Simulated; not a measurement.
# Electron bands of AlCu₃

AlCu₃, cubic, space group Fm3̄m (No. 225), with a = 5.776 Å. The bands below were calculated with the r²SCAN functional (a plane-wave cutoff of 500 eV and 10 × 10 × 10 k-points). Dots are the computed points. Zero is the Fermi level.

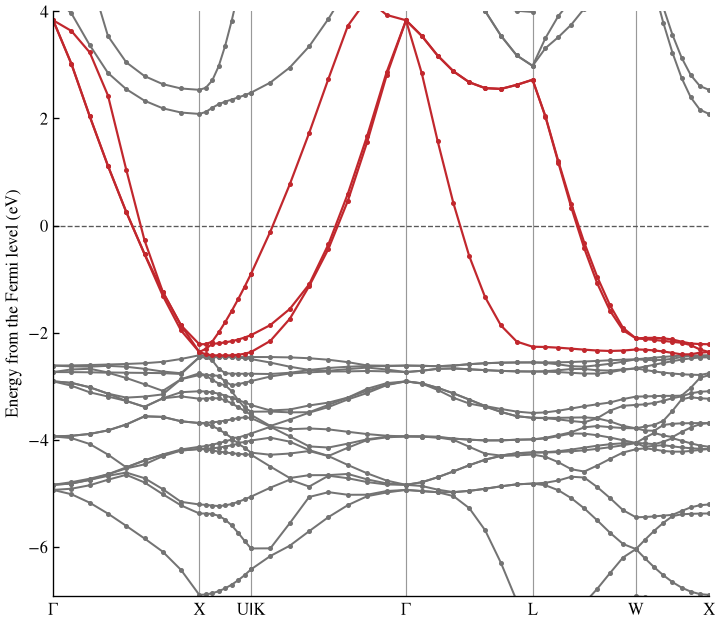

There is no gap: three bands pass through the Fermi level on the path. The lowest of them runs from −2.43 eV between X and U (about 50 % of the way from X) to 3.83 eV at Γ. Another, higher up, runs from −2.36 eV at X to 3.83 eV at Γ. Whether AlCu₃ takes this structure at room conditions isn't tested here.

Cost of the run (SCF, states at listed k-points, bands and DOS, r2SCAN, AlCu3, 4 atoms, k-mesh 10×10×10, cutoff 500 eV, dense mesh 14×14×14): 9.8 s of wall time on 4 threads of Arm Neoverse V1, shared host.
